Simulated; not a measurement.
CH$_{5}$AlBCl: single-point calculation

- system: CH$_{5}$AlBCl, multiplicity 7
- method: UKS revPBE-d4/6-31G*

Some settings of this run were made unusual or wrong on purpose. The geometry comes from this level: PBE0-D4/def2-TZVP.

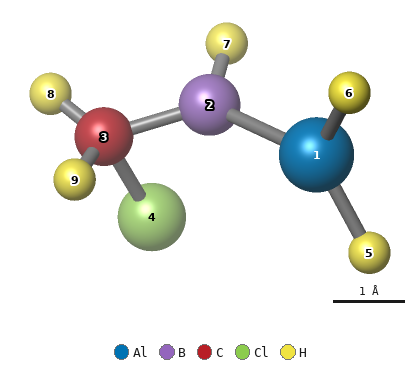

Fig. 1: The structure (ball-and-stick view, seen at a tilt; atoms are numbered from 1 in the order of the input). Sticks mark near contacts.

Input file:
```yaml
crystal:
  periodic: [false, false, false]
  atoms:
    - {symbol: Al, position_ang: [-0.578628, 1.700319, -0.363978]}
    - {symbol: B, position_ang: [-0.312112, -0.213431, 0.505338]}
    - {symbol: C, position_ang: [0.887811, -1.185568, 0.243605]}
    - {symbol: Cl, position_ang: [-0.303071, -1.795692, -0.995780]}
    - {symbol: H, position_ang: [-1.140598, 1.919185, -1.840053]}
    - {symbol: H, position_ang: [-0.240750, 3.017121, 0.474519]}
    - {symbol: H, position_ang: [-1.093518, -0.614882, 1.324531]}
    - {symbol: H, position_ang: [1.093009, -2.002468, 0.931004]}
    - {symbol: H, position_ang: [1.776357, -0.870884, -0.296287]}
basis:
  gaussian: {orbitals: "6-31G*", final_grid: {core_spheres: 20, valence_spheres: 16, degree: 47}}
magnetization: {spin_polarized: true, initial_magnetization: 6}
hamiltonian: {xc: {name: revPBE}, dispersion: d4}
```

Run on 2 threads of Arm Neoverse V1, 23 GiB of memory available, shared host.

Launch command:
```bash
dft run in.yaml --threads 2 --pin off --events-out ev --progress --plain --max-ram 4352MiB
```

What the program printed:
```
Functional definition: revPBE
  name "revPBE"
  cite "Zhang & Yang, Phys. Rev. Lett. 80, 890 (1998) doi:10.1103/PhysRevLett.80.890"
  cite "Perdew, Burke & Ernzerhof, Phys. Rev. Lett. 77, 3865 (1996) doi:10.1103/PhysRevLett.77.3865"
  parameter kappa = 1.245
  parameter beta = 0.06672455060314922
  exchange = pbe_x(kappa = kappa, mu = beta*pi^2/3)
  correlation = pbe_c(beta = beta)
963 factors; their error is unknown
mean field evaluation 1: about -20880.8918 eV, gradient 4.2e1 eV
mean field evaluation 2: about -20846.9989 eV, gradient 8.7e1 eV
mean field evaluation 4: about -20874.4751 eV, gradient 3.6e1 eV
mean field evaluation 8: about -20892.9736 eV, gradient 6.9e0 eV
mean field evaluation 16: about -20893.4502 eV, gradient 1.7e-3 eV
mean field evaluation 32: about -20888.2569 eV, gradient 1.7e1 eV
mean field evaluation 64: about -20890.2819 eV, gradient 6.2e0 eV
mean field evaluation 96: about -20893.2061 eV, gradient 3.0e0 eV
mean field -20893.45021341 eV, -767.8201332534 hartree, gradient 2.4e-5 eV, S^2 12.005634; 8 other end points of the search recorded, 0 dependent functions left out
reference -20893.45027601 eV, -767.8201355542 hartree; 26, 20 occupied and 52, 58 virtual orbitals, 963 factors
Total energy: -20893.99099364 eV, -767.8400065604 hartree
```

Outcome:

```json
{"quantity": "outcome", "value": "converged"}
{"quantity": "total energy", "value": "−20893.9910 eV"}
{"quantity": "mean-field energy", "value": "−20893.4503 eV"}
{"quantity": "dispersion energy", "value": "−0.5407 eV"}
{"quantity": "⟨S²⟩", "value": "12.006"}
{"quantity": "SCF solution under orbital rotations", "value": "stable"}
{"quantity": "wall time", "value": "14 s (CPU time 26 s)"}
{"quantity": "peak memory", "value": "0.23 GiB"}
```

What went wrong:

This input holds a deliberate fault: spin. The run converged all the same; its numbers are those of the faulty input and shouldn't be used.
